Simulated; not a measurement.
# KCdF₃: crystal structure

KCdF₃ (space group Imma, No. 74); a = 6.116 Å, b = 8.597 Å and c = 6.174 Å. This is the relaxed structure, by PBEsol.

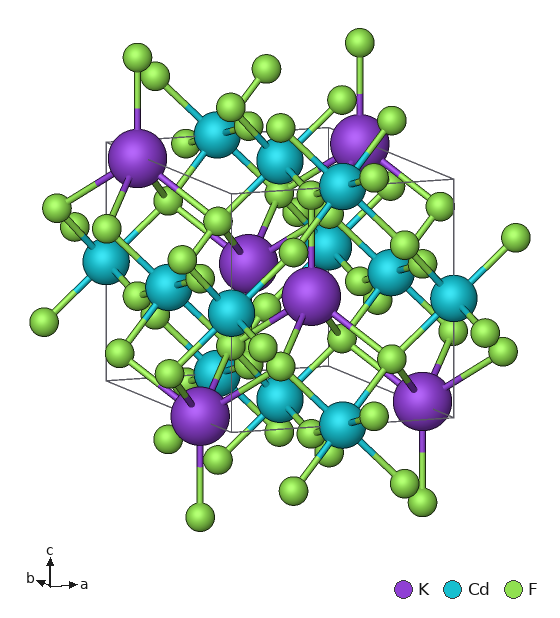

The frame is the conventional cell. Atoms beyond the cell are drawn where they complete the neighbours of those inside.

**How many F atoms surround each K, and how far away?** Five F, 2.61–2.72 Å away.

**How many F atoms surround each Cd, and how are they arranged?** Six F, at the corners of an octahedron, 2.22 Å away.

Whether KCdF₃ takes this structure at room conditions isn't tested here.

The run (cell relaxation, PBEsol, KCdF3, 10 atoms, k-mesh 6×6×6, cutoff 420 eV) took 21 s on 4 threads of Arm Neoverse V1, shared host.
